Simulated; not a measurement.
# Spin-resolved density of states of CrCl₃ monolayer

CrCl₃ monolayer, a = 5.975 Å in the plane. An r²SCAN calculation by the program (a plane-wave cutoff of 500 eV and 6 × 6 × 1 k-points). Moments: Cr 2.7 μB, all in one direction; whether another order lies lower isn't shown here. The curves are smoothed (Gaussian, σ = 0.15 eV).

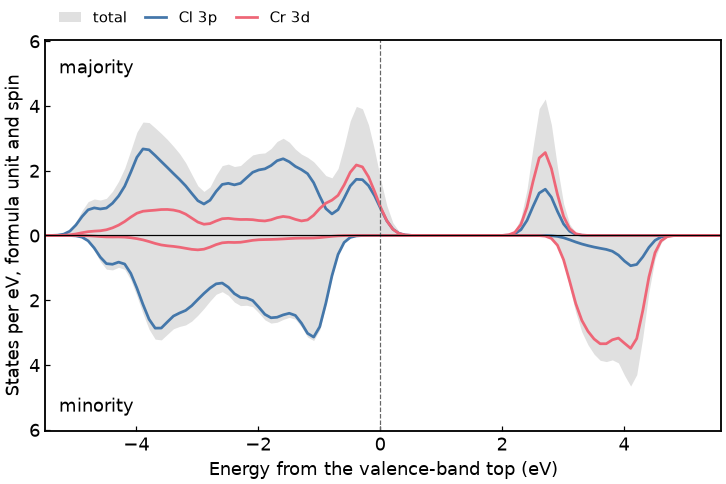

The net spin moment, the surplus of filled majority states, is 3.00 μB per formula unit. The gap is 2.6 eV wide, both spins counted. Averaged over filled and empty states, the Cr 3d states of the two spins are centred at −0.9 and 2.5 eV, an exchange splitting of 3.4 eV.

r²SCAN as a rule gives too small a gap.

The run (SCF, states at listed k-points, fields at the nuclei and DOS, r2SCAN, spin-polarised, CrCl3, 8 atoms, k-mesh 6×6×1, cutoff 500 eV) took 2.5 min on 4 threads of Arm Neoverse V1, shared host.
